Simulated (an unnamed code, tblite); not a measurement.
# The cluster Ge₂Au+: spin-state energies by level

Aim: set other spin states of the cluster Ge₂Au+ against its singlet, on many levels of theory.

Method: as each input shows; program: unnamed code, Gaussian basis.

Levels to be run: triplet, relaxed (GFN1-xTB, GFN2-xTB, PBE0-D4/def2-TZVP, PBE-D4/def2-TZVP, r2SCAN-D4/def2-TZVP, ωB97M-V/def2-TZVP, LDA/def2-TZVP, revPBE-D4/def2-TZVP, LC-ωPBE/def2-TZVP, B97M-V/def2-TZVP, PBE+5HF/def2-TZVP, PBE+10HF/def2-TZVP, PBE+15HF/def2-TZVP, PBE+35HF/def2-TZVP, PBE+50HF/def2-TZVP, RPA/def2-TZVP); quintet, relaxed (GFN1-xTB, GFN2-xTB, PBE0-D4/def2-TZVP, PBE-D4/def2-TZVP, r2SCAN-D4/def2-TZVP, ωB97M-V/def2-TZVP, LDA/def2-TZVP, revPBE-D4/def2-TZVP, LC-ωPBE/def2-TZVP, B97M-V/def2-TZVP, PBE+5HF/def2-TZVP, PBE+10HF/def2-TZVP, PBE+15HF/def2-TZVP, PBE+35HF/def2-TZVP, PBE+50HF/def2-TZVP, RPA/def2-TZVP); broken-symmetry singlet, at the geometry of the singlet (PBE0-D4/def2-TZVP, PBE-D4/def2-TZVP, r2SCAN-D4/def2-TZVP); the singlet's energies come from earlier runs.

1 further run of the same task is left out (for a known fault of the program).

## Step 1: The structure

The singlet was relaxed beforehand with PBE-D4/def2-TZVP. At that level it is the lowest of the isomers that a small search found.

3 atoms, charge 1, spin multiplicity 1.

Atoms are counted from 1 here; the program's logs count them from 0.

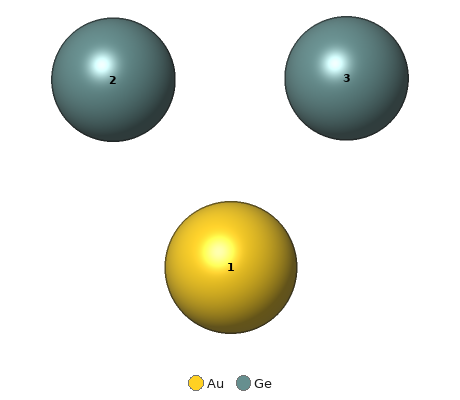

The geometry (gold amber, germanium teal); atoms are numbered from 1 in the order of the file.

Au takes a core potential in the def2 sets. No spin-orbit coupling is included. The ion is computed in the gas phase, without counter-ions or solvent.

## Step 2: Relaxing the triplet

The input, in.yaml:

```yaml
crystal:
  periodic: [false, false, false]
  atoms:
    - {symbol: Au, position_ang: [-1.335349, 0.414834, -0.311505]}
    - {symbol: Ge, position_ang: [0.191348, -1.074741, 1.042661]}
    - {symbol: Ge, position_ang: [1.144002, 0.659907, -0.731146]}
basis:
  gaussian: {orbitals: def2-TZVP}
total_charge: 1
magnetization: {spin_polarized: true, initial_magnetization: 2}
hamiltonian: {xc: pbe, dispersion: d4}
scf: {lower_state_search: "off"}
output: {orbitals: {seedname: orbitals}}
relax: {f_tol: 0.02, max_steps: 100}
```

Started as:

```console
> dft run in.yaml --threads 4 --pin off --events-out ev --progress --plain --max-ram 3916MiB
```

Standard output, cut to the lines that bear on the results:

```text
Functional definition: PBE
  name "PBE"
  cite "Perdew, Burke & Ernzerhof, Phys. Rev. Lett. 77, 3865 (1996) doi:10.1103/PhysRevLett.77.3865"
  parent pbe
[...]
1074 factors; their error is unknown
[...]
mean field -116707.44347176 eV, -4288.9194404406 hartree, gradient 4.9e-6 eV, S^2 2.004162; 0 other end points of the search recorded, 0 dependent functions left out
[...]
reference -116707.44350827 eV, -4288.9194417826 hartree; 42, 40 occupied and 94, 96 virtual orbitals, 1074 factors
relax step   1: F+E_penalty+E_count = -116707.57148200 eV  Δ(F+E_penalty+E_count) = +0.000e0 eV  max|allowed force component| = 5.615e-1 eV/Å  Δτ_max = 0.0000 Å  (19 SCF iters, accepted)
[...]
relax step   3: F+E_penalty+E_count = -116707.63782266 eV  Δ(F+E_penalty+E_count) = -1.257e-2 eV  max|allowed force component| = 1.485e-2 eV/Å  Δτ_max = 0.0277 Å  (21 SCF iters, accepted)
Total energy: -116707.63785903 eV, -4288.9265840410 hartree
Atom 0 at    -1.342792     0.417143    -0.313238 Å, force    -0.006595     0.002047    -0.001536 eV/Å
Atom 1 at     0.224217    -1.022817     0.989251 Å, force    -0.004267    -0.014791     0.014847 eV/Å
Atom 2 at     1.118576     0.605673    -0.676002 Å, force     0.010862     0.012745    -0.013311 eV/Å
Dipole moment:     0.466245    -0.144841     0.108764 e Å
Checks for a lower state left out: stability, starts, cluster_reference, orbital_swaps, neighbouring_geometries, increment
```

Run time: 5.5 s. Hardware: 4 threads of Arm Neoverse V1, shared host.

Step by step:

```
step  energy from step 1 (eV)  largest force component (eV/Å)
   1                   0.0000                          0.5615
   2                  -0.0538                          0.3187
   3                  -0.0663                          0.0148
```

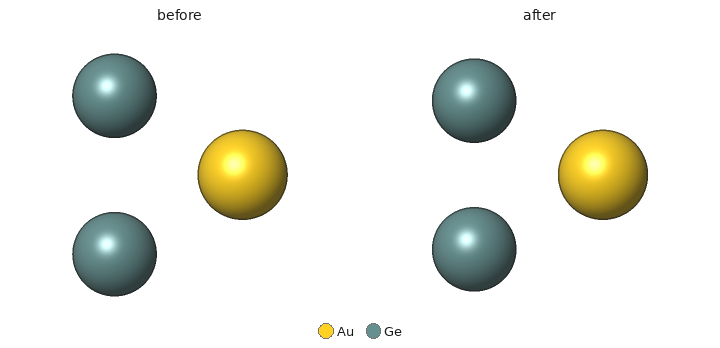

The geometry before (left) and after (right).

Close pairs (by a distance rule), those that changed most:

```csv
bond,before (Å),after (Å),change (Å)
Ge2–Ge3,2.658,2.495,-0.163
Au1–Ge2,2.527,2.495,-0.031
Au1–Ge3,2.527,2.495,-0.031
```

## Step 3: Triplet, first pass, PBE0-D4/def2-SVP

start.molden holds the orbitals of an earlier run on this state, given as this run's starting guess.

The input, in.yaml:

```yaml
crystal:
  periodic: [false, false, false]
  atoms:
    - {symbol: Au, position_ang: [-1.342792, 0.417143, -0.313238]}
    - {symbol: Ge, position_ang: [0.224217, -1.022817, 0.989251]}
    - {symbol: Ge, position_ang: [1.118576, 0.605673, -0.676002]}
basis:
  gaussian: {orbitals: def2-SVP, initial_orbitals: start.molden}
total_charge: 1
magnetization: {spin_polarized: true, initial_magnetization: 2}
hamiltonian: {xc: pbe0, dispersion: d4}
output: {orbitals: {seedname: orbitals}}
```

Same command.

Standard output, cut to the lines that bear on the results:

```text
Functional definition: PBE0
  name "PBE0"
  cite "Adamo & Barone, J. Chem. Phys. 110, 6158 (1999) doi:10.1063/1.478522"
  cite "Perdew, Burke & Ernzerhof, Phys. Rev. Lett. 77, 3865 (1996) doi:10.1103/PhysRevLett.77.3865"
  parent pbe
[...]
958 factors; integrals over basis functions are off by at most 5.1e-4 eV
[...]
mean field -116694.16396423 eV, -4288.4314275401 hartree, gradient 9.8e-6 eV, S^2 2.007322; 1 other end points of the search recorded, 0 dependent functions left out
reference -116694.16399087 eV, -4288.4314285191 hartree; 42, 40 occupied and 54, 56 virtual orbitals, 958 factors
Total energy: -116694.27220920 eV, -4288.4354054696 hartree
```

Run time: 3.6 s. Hardware: 4 threads of Arm Neoverse V1, shared host.

From the report: HOMO -11.38 eV, LUMO -9.06 eV (over both spins); ⟨S²⟩ 2.007 (pure: 2.00).

## Step 4: Triplet, GFN1-xTB

Tight binding, by tblite at 300 K electronic temperature and without a spin-polarisation term:

```python
tblite.interface.Calculator('GFN1-xTB', numbers, positions, charge=1, uhf=2).singlepoint()
```

Energy -183.9901 eV.

## Step 5: Triplet, GFN2-xTB

Tight binding, by tblite at 300 K electronic temperature and without a spin-polarisation term:

```python
tblite.interface.Calculator('GFN2-xTB', numbers, positions, charge=1, uhf=2).singlepoint()
```

Energy -198.5222 eV.

## Step 6: Triplet, PBE0-D4/def2-TZVP

in.yaml, as its differences from that of step 3:

```diff
@@ -7,3 +7,3 @@
 basis:
-  gaussian: {orbitals: def2-SVP, initial_orbitals: start.molden}
+  gaussian: {orbitals: def2-TZVP, initial_orbitals: start.molden}
 total_charge: 1
@@ -11,2 +11,3 @@
 hamiltonian: {xc: pbe0, dispersion: d4}
+scf: {omitted_lower_state_checks: [starts]}
 output: {orbitals: {seedname: orbitals}}
```

Launched as before.

Standard output, cut to the lines that bear on the results:

```text
Functional definition: PBE0
  name "PBE0"
  cite "Adamo & Barone, J. Chem. Phys. 110, 6158 (1999) doi:10.1063/1.478522"
  cite "Perdew, Burke & Ernzerhof, Phys. Rev. Lett. 77, 3865 (1996) doi:10.1103/PhysRevLett.77.3865"
  parent pbe
[...]
1022 factors; integrals over basis functions are off by at most 4.3e-4 eV
[...]
mean field -116708.68832665 eV, -4288.9651880140 hartree, gradient 2.4e-5 eV, S^2 2.007903; 0 other end points of the search recorded, 0 dependent functions left out
reference -116708.68835382 eV, -4288.9651890128 hartree; 42, 40 occupied and 94, 96 virtual orbitals, 1022 factors
Total energy: -116708.79657216 eV, -4288.9691659633 hartree
Checks for a lower state left out: starts
```

It took 4.5 s on 4 threads of Arm Neoverse V1, shared host.

From the report: HOMO -11.33 eV, LUMO -8.94 eV (over both spins); ⟨S²⟩ 2.008 (pure: 2.00).

## Step 7: Triplet, PBE-D4/def2-TZVP

in.yaml, as its differences from that of step 6:

```diff
@@ -10,3 +10,3 @@
 magnetization: {spin_polarized: true, initial_magnetization: 2}
-hamiltonian: {xc: pbe0, dispersion: d4}
+hamiltonian: {xc: pbe, dispersion: d4}
 scf: {omitted_lower_state_checks: [starts]}
```

The command is unchanged.

Standard output, cut to the lines that bear on the results:

```text
Functional definition: PBE
  name "PBE"
  cite "Perdew, Burke & Ernzerhof, Phys. Rev. Lett. 77, 3865 (1996) doi:10.1103/PhysRevLett.77.3865"
  parent pbe
[...]
1074 factors; their error is unknown
[...]
mean field -116707.50964019 eV, -4288.9218720858 hartree, gradient 2.9e-5 eV, S^2 2.004183; 0 other end points of the search recorded, 0 dependent functions left out
reference -116707.50967656 eV, -4288.9218734221 hartree; 42, 40 occupied and 94, 96 virtual orbitals, 1074 factors
Total energy: -116707.63785902 eV, -4288.9265840410 hartree
Checks for a lower state left out: starts
```

Run time: 2.6 s. Hardware: 4 threads of Arm Neoverse V1, shared host.

From the report: HOMO -10.53 eV, LUMO -9.79 eV (over both spins); ⟨S²⟩ 2.004 (pure: 2.00).

## Step 8: Triplet, r2SCAN-D4/def2-TZVP

in.yaml, as its differences from that of step 7:

```diff
@@ -10,3 +10,3 @@
 magnetization: {spin_polarized: true, initial_magnetization: 2}
-hamiltonian: {xc: pbe, dispersion: d4}
+hamiltonian: {xc: r2scan, dispersion: d4}
 scf: {omitted_lower_state_checks: [starts]}
```

Launched as before.

Standard output, cut to the lines that bear on the results:

```text
Functional definition: r2SCAN
  name "r2SCAN"
  cite "Furness, Kaplan, Ning, Perdew & Sun, J. Phys. Chem. Lett. 11, 8208 (2020) doi:10.1021/acs.jpclett.0c02405"
  cite "Furness, Kaplan, Ning, Perdew & Sun, J. Phys. Chem. Lett. 11, 9248 (2020) doi:10.1021/acs.jpclett.0c03077"
  parent r2scan
[...]
1074 factors; their error is unknown
[...]
mean field -116724.18277259 eV, -4289.5345983999 hartree, gradient 9.3e-6 eV, S^2 2.010033; 0 other end points of the search recorded, 0 dependent functions left out
reference -116724.18278635 eV, -4289.5345989058 hartree; 42, 40 occupied and 94, 96 virtual orbitals, 1074 factors
Total energy: -116724.20433329 eV, -4289.5353907411 hartree
Checks for a lower state left out: starts
```

Run time: 7 s. Hardware: 4 threads of Arm Neoverse V1, shared host.

HOMO -10.84 eV, LUMO -9.57 eV (over both spins); ⟨S²⟩ 2.010 (pure: 2.00).

## Step 9: Triplet, ωB97M-V/def2-TZVP

in.yaml, as its differences from that of step 8:

```diff
@@ -10,3 +10,3 @@
 magnetization: {spin_polarized: true, initial_magnetization: 2}
-hamiltonian: {xc: r2scan, dispersion: d4}
+hamiltonian: {xc: {name: wB97M-V}}
 scf: {omitted_lower_state_checks: [starts]}
```

Same command.

Standard output, cut to the lines that bear on the results:

```text
Functional definition: wB97M-V
  name "wB97M-V"
  cite "Mardirossian & Head-Gordon, J. Chem. Phys. 144, 214110 (2016) doi:10.1063/1.4952647"
  cite "Becke, J. Chem. Phys. 107, 8554 (1997) doi:10.1063/1.475007"
  cite "Vydrov & Van Voorhis, J. Chem. Phys. 133, 244103 (2010) doi:10.1063/1.3521275"
  # Of w^i u^j: cxij and so on, Table III.
[...]
  gx(w, u) = 1 - cx + cx01*u + cx10*w
[...]
1022 factors; integrals over basis functions are off by at most 4.3e-4 eV
201 factors; integrals over basis functions are off by at most 3.6e-5 eV
[...]
mean field -116714.30094187 eV, -4289.1714478192 hartree, gradient 1.2e-5 eV, S^2 2.009141; 0 other end points of the search recorded, 0 dependent functions left out
reference -116714.30098228 eV, -4289.1714493042 hartree; 42, 40 occupied and 94, 96 virtual orbitals, 1022 factors
Total energy: -116714.30098228 eV, -4289.1714493042 hartree
Checks for a lower state left out: starts
```

Run time: 16 s. Hardware: 4 threads of Arm Neoverse V1, shared host; peak memory 0.65 GiB.

HOMO -13.00 eV, LUMO -7.10 eV (over both spins); ⟨S²⟩ 2.009 (pure: 2.00).

## Step 10: Triplet, LDA/def2-TZVP

in.yaml, as its differences from that of step 9:

```diff
@@ -10,3 +10,3 @@
 magnetization: {spin_polarized: true, initial_magnetization: 2}
-hamiltonian: {xc: {name: wB97M-V}}
+hamiltonian: {xc: lda}
 scf: {omitted_lower_state_checks: [starts]}
```

The command is unchanged.

Standard output, cut to the lines that bear on the results:

```text
Functional definition: SPW92
  name "SPW92"
  cite "Dirac, Proc. Camb. Phil. Soc. 26, 376 (1930) doi:10.1017/S0305004100016108"
  cite "Slater, Phys. Rev. 81, 385 (1951) doi:10.1103/PhysRev.81.385"
  cite "Perdew & Wang, Phys. Rev. B 45, 13244 (1992) doi:10.1103/PhysRevB.45.13244"
[...]
1074 factors; their error is unknown
[...]
mean field -116546.34053685 eV, -4282.9990167822 hartree, gradient 2.9e-5 eV, S^2 2.002457; 0 other end points of the search recorded, 0 dependent functions left out
reference -116546.34056924 eV, -4282.9990179727 hartree; 42, 40 occupied and 94, 96 virtual orbitals, 1074 factors
Total energy: -116546.34056924 eV, -4282.9990179727 hartree
Checks for a lower state left out: starts
```

Wall time 1.3 s (4 threads of Arm Neoverse V1, shared host).

HOMO -10.67 eV, LUMO -10.19 eV (over both spins); ⟨S²⟩ 2.002 (pure: 2.00).

## Step 11: Triplet, revPBE-D4/def2-TZVP

in.yaml, as its differences from that of step 10:

```diff
@@ -10,3 +10,3 @@
 magnetization: {spin_polarized: true, initial_magnetization: 2}
-hamiltonian: {xc: lda}
+hamiltonian: {xc: {name: revPBE}, dispersion: d4}
 scf: {omitted_lower_state_checks: [starts]}
```

Launched as before.

Standard output, cut to the lines that bear on the results:

```text
Functional definition: revPBE
  name "revPBE"
  cite "Zhang & Yang, Phys. Rev. Lett. 80, 890 (1998) doi:10.1103/PhysRevLett.80.890"
  cite "Perdew, Burke & Ernzerhof, Phys. Rev. Lett. 77, 3865 (1996) doi:10.1103/PhysRevLett.77.3865"
[...]
1074 factors; their error is unknown
[...]
mean field -116717.12833796 eV, -4289.2753527089 hartree, gradient 2.5e-5 eV, S^2 2.004959; 0 other end points of the search recorded, 0 dependent functions left out
reference -116717.12838321 eV, -4289.2753543719 hartree; 42, 40 occupied and 94, 96 virtual orbitals, 1074 factors
Total energy: -116717.36550301 eV, -4289.2840683639 hartree
Checks for a lower state left out: starts
```

Wall time 3 s (4 threads of Arm Neoverse V1, shared host).

Report: HOMO -10.47 eV, LUMO -9.67 eV (over both spins); ⟨S²⟩ 2.005 (pure: 2.00).

## Step 12: Triplet, LC-ωPBE/def2-TZVP

in.yaml, as its differences from that of step 11:

```diff
@@ -10,3 +10,3 @@
 magnetization: {spin_polarized: true, initial_magnetization: 2}
-hamiltonian: {xc: {name: revPBE}, dispersion: d4}
+hamiltonian: {xc: {name: LC-wPBE}}
 scf: {omitted_lower_state_checks: [starts]}
```

Same command.

Standard output, cut to the lines that bear on the results:

```text
Functional definition: LC-wPBE
  name "LC-wPBE"
  cite "Vydrov & Scuseria, J. Chem. Phys. 125, 234109 (2006) doi:10.1063/1.2409292"
  cite "Heyd & Scuseria, J. Chem. Phys. 120, 7274 (2004) doi:10.1063/1.1668634"
  cite "Ernzerhof & Perdew, J. Chem. Phys. 109, 3313 (1998) doi:10.1063/1.476928"
  cite "Perdew, Burke & Ernzerhof, Phys. Rev. Lett. 77, 3865 (1996) doi:10.1103/PhysRevLett.77.3865"
  parent pbe
[...]
1074 factors; their error is unknown
271 factors; integrals over basis functions are off by at most 4.4e-5 eV
[...]
mean field -116707.29195750 eV, -4288.9138723943 hartree, gradient 4.5e-5 eV, S^2 2.018586; 0 other end points of the search recorded, 0 dependent functions left out
reference -116707.29195750 eV, -4288.9138723945 hartree; 42, 40 occupied and 94, 96 virtual orbitals, 1074 factors
Total energy: -116707.29195750 eV, -4288.9138723945 hartree
Checks for a lower state left out: starts
```

Wall time 4.2 s (4 threads of Arm Neoverse V1, shared host).

HOMO -13.42 eV, LUMO -6.74 eV (over both spins); ⟨S²⟩ 2.019 (pure: 2.00).

## Step 13: Triplet, B97M-V/def2-TZVP

in.yaml, as its differences from that of step 12:

```diff
@@ -10,3 +10,3 @@
 magnetization: {spin_polarized: true, initial_magnetization: 2}
-hamiltonian: {xc: {name: LC-wPBE}}
+hamiltonian: {xc: {name: B97M-V}}
 scf: {omitted_lower_state_checks: [starts]}
```

Launched as before.

Standard output, cut to the lines that bear on the results:

```text
Functional definition: B97M-V
  name "B97M-V"
  cite "Mardirossian & Head-Gordon, J. Chem. Phys. 142, 074111 (2015) doi:10.1063/1.4907719"
  cite "Becke, J. Chem. Phys. 107, 8554 (1997) doi:10.1063/1.475007"
  cite "Vydrov & Van Voorhis, J. Chem. Phys. 133, 244103 (2010) doi:10.1063/1.3521275"
  # Of w^i u^j: cxij and so on, Table III.
[...]
  gx(w, u) = cx00 + cx01*u + cx02*u^2 + (cx10 + cx11*u)*w
[...]
      + integral(e_c_pw_mod_opposite_spin*gos(b97_w_opposite, b97_u_opposite)) + vv10(b, c)
[...]
1074 factors; their error is unknown
[...]
mean field -116701.23810506 eV, -4288.6913974206 hartree, gradient 2.4e-5 eV, S^2 2.006079; 0 other end points of the search recorded, 0 dependent functions left out
reference -116701.23815763 eV, -4288.6913993527 hartree; 42, 40 occupied and 94, 96 virtual orbitals, 1074 factors
Total energy: -116701.23815763 eV, -4288.6913993527 hartree
Checks for a lower state left out: starts
```

It took 12 s on 4 threads of Arm Neoverse V1, shared host.

HOMO -10.52 eV, LUMO -9.65 eV (over both spins); ⟨S²⟩ 2.006 (pure: 2.00).

## Step 14: Triplet, PBE+5HF/def2-TZVP

in.yaml, as its differences from that of step 13:

```diff
@@ -10,3 +10,3 @@
 magnetization: {spin_polarized: true, initial_magnetization: 2}
-hamiltonian: {xc: {name: B97M-V}}
+hamiltonian: {xc: {text: "exchange = 0.95*pbe_x + 0.05*exact_x\ncorrelation = pbe_c"}}
 scf: {omitted_lower_state_checks: [starts]}
```

Same command.

Standard output, cut to the lines that bear on the results:

```text
Functional definition: unnamed
[...]
1022 factors; integrals over basis functions are off by at most 4.3e-4 eV
[...]
mean field -116707.72257251 eV, -4288.9296972043 hartree, gradient 1.6e-5 eV, S^2 2.004791; 0 other end points of the search recorded, 0 dependent functions left out
reference -116707.72260704 eV, -4288.9296984731 hartree; 42, 40 occupied and 94, 96 virtual orbitals, 1022 factors
Total energy: -116707.72260704 eV, -4288.9296984731 hartree
Checks for a lower state left out: starts
```

Run time: 4.2 s. Hardware: 4 threads of Arm Neoverse V1, shared host.

From the report: HOMO -10.69 eV, LUMO -9.62 eV (over both spins); ⟨S²⟩ 2.005 (pure: 2.00).

## Step 15: Triplet, PBE+10HF/def2-TZVP

in.yaml, as its differences from that of step 14:

```diff
@@ -10,3 +10,3 @@
 magnetization: {spin_polarized: true, initial_magnetization: 2}
-hamiltonian: {xc: {text: "exchange = 0.95*pbe_x + 0.05*exact_x\ncorrelation = pbe_c"}}
+hamiltonian: {xc: {text: "exchange = 0.90*pbe_x + 0.10*exact_x\ncorrelation = pbe_c"}}
 scf: {omitted_lower_state_checks: [starts]}
```

The command is unchanged.

Standard output, cut to the lines that bear on the results:

```text
Functional definition: unnamed
[...]
1022 factors; integrals over basis functions are off by at most 4.3e-4 eV
[...]
mean field -116707.94707440 eV, -4288.9379474966 hartree, gradient 9.4e-6 eV, S^2 2.005468; 0 other end points of the search recorded, 0 dependent functions left out
reference -116707.94710709 eV, -4288.9379486979 hartree; 42, 40 occupied and 94, 96 virtual orbitals, 1022 factors
Total energy: -116707.94710709 eV, -4288.9379486979 hartree
Checks for a lower state left out: starts
```

Run time: 4.3 s. Hardware: 4 threads of Arm Neoverse V1, shared host.

From the report: HOMO -10.85 eV, LUMO -9.45 eV (over both spins); ⟨S²⟩ 2.005 (pure: 2.00).

## Step 16: Triplet, PBE+15HF/def2-TZVP

in.yaml, as its differences from that of step 15:

```diff
@@ -10,3 +10,3 @@
 magnetization: {spin_polarized: true, initial_magnetization: 2}
-hamiltonian: {xc: {text: "exchange = 0.90*pbe_x + 0.10*exact_x\ncorrelation = pbe_c"}}
+hamiltonian: {xc: {text: "exchange = 0.85*pbe_x + 0.15*exact_x\ncorrelation = pbe_c"}}
 scf: {omitted_lower_state_checks: [starts]}
```

Launched as before.

Standard output, cut to the lines that bear on the results:

```text
Functional definition: unnamed
[...]
1022 factors; integrals over basis functions are off by at most 4.3e-4 eV
[...]
mean field -116708.18297522 eV, -4288.9466166916 hartree, gradient 9.7e-6 eV, S^2 2.006214; 0 other end points of the search recorded, 0 dependent functions left out
reference -116708.18300607 eV, -4288.9466178253 hartree; 42, 40 occupied and 94, 96 virtual orbitals, 1022 factors
Total energy: -116708.18300607 eV, -4288.9466178253 hartree
Checks for a lower state left out: starts
```

It took 4.3 s on 4 threads of Arm Neoverse V1, shared host.

Report: HOMO -11.01 eV, LUMO -9.28 eV (over both spins); ⟨S²⟩ 2.006 (pure: 2.00).

## Step 17: Triplet, PBE+35HF/def2-TZVP

in.yaml, as its differences from that of step 16:

```diff
@@ -10,3 +10,3 @@
 magnetization: {spin_polarized: true, initial_magnetization: 2}
-hamiltonian: {xc: {text: "exchange = 0.85*pbe_x + 0.15*exact_x\ncorrelation = pbe_c"}}
+hamiltonian: {xc: {text: "exchange = 0.65*pbe_x + 0.35*exact_x\ncorrelation = pbe_c"}}
 scf: {omitted_lower_state_checks: [starts]}
```

The command is unchanged.

Standard output, cut to the lines that bear on the results:

```text
Functional definition: unnamed
[...]
1022 factors; integrals over basis functions are off by at most 4.3e-4 eV
[...]
mean field -116709.23737270 eV, -4288.9853650843 hartree, gradient 3.6e-5 eV, S^2 2.009854; 0 other end points of the search recorded, 0 dependent functions left out
reference -116709.23739621 eV, -4288.9853659484 hartree; 42, 40 occupied and 94, 96 virtual orbitals, 1022 factors
Total energy: -116709.23739621 eV, -4288.9853659484 hartree
Checks for a lower state left out: starts
```

It took 4.5 s on 4 threads of Arm Neoverse V1, shared host.

From the report: HOMO -11.65 eV, LUMO -8.60 eV (over both spins); ⟨S²⟩ 2.010 (pure: 2.00).

## Step 18: Triplet, PBE+50HF/def2-TZVP

in.yaml, as its differences from that of step 17:

```diff
@@ -10,3 +10,3 @@
 magnetization: {spin_polarized: true, initial_magnetization: 2}
-hamiltonian: {xc: {text: "exchange = 0.65*pbe_x + 0.35*exact_x\ncorrelation = pbe_c"}}
+hamiltonian: {xc: {text: "exchange = 0.50*pbe_x + 0.50*exact_x\ncorrelation = pbe_c"}}
 scf: {omitted_lower_state_checks: [starts]}
```

The command is unchanged.

Standard output, cut to the lines that bear on the results:

```text
Functional definition: unnamed
[...]
1022 factors; integrals over basis functions are off by at most 4.3e-4 eV
[...]
mean field -116710.14029353 eV, -4289.0185468129 hartree, gradient 2.1e-5 eV, S^2 2.013286; 0 other end points of the search recorded, 0 dependent functions left out
reference -116710.14031157 eV, -4289.0185474758 hartree; 42, 40 occupied and 94, 96 virtual orbitals, 1022 factors
Total energy: -116710.14031157 eV, -4289.0185474758 hartree
Checks for a lower state left out: starts
```

Wall time 5 s (4 threads of Arm Neoverse V1, shared host).

From the report: HOMO -12.13 eV, LUMO -8.09 eV (over both spins); ⟨S²⟩ 2.013 (pure: 2.00).

[end of part 1 of 3]
